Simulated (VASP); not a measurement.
# The crystal structure of SrTiO₃

SrTiO₃, tetragonal, space group I4/mcm (No. 140), with a = 5.565 Å and c = 7.900 Å. This is the relaxed structure, by PBE in VASP.

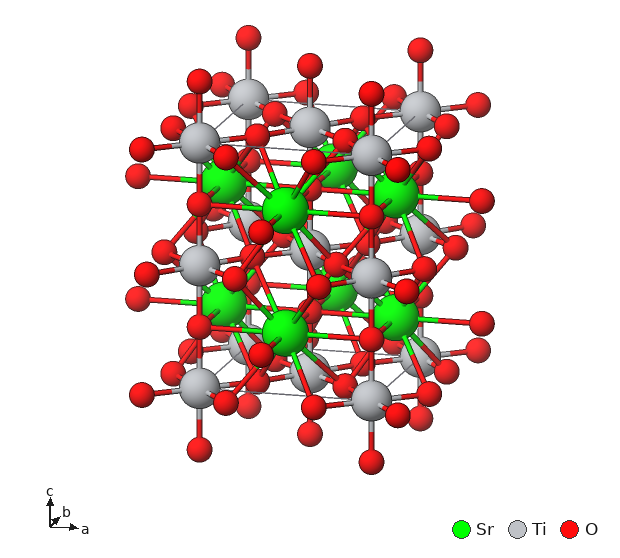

Atoms beyond the cell are drawn where they complete the neighbours of those inside.

Each Sr has twelve O neighbours, eight at 2.68–2.78 Å and four at 2.90 Å, at the corners of a distorted cuboctahedron. Around each Ti lie six O, at the corners of a regular octahedron, 1.97–1.98 Å away. The SrO₁₂ cuboctahedra share faces and corners with one another. The TiO₆ octahedra share corners with one another. Each O is bound to four Sr and two Ti. The bonds link all atoms into one three-dimensional net.

With 4 formula units in a cell of 244.6 Å³ the density is 4.98 g/cm³. The relaxed cell's volume is 3.3 % larger than the measured one.

Cost of the run (VASP, cell relaxation, PBE, SrTiO3, 10 atoms, k-mesh 6×6×6, cutoff 520 eV): 37 s of wall time on 8 MPI ranks of Intel Xeon 6975P-C (Granite Rapids), shared host.
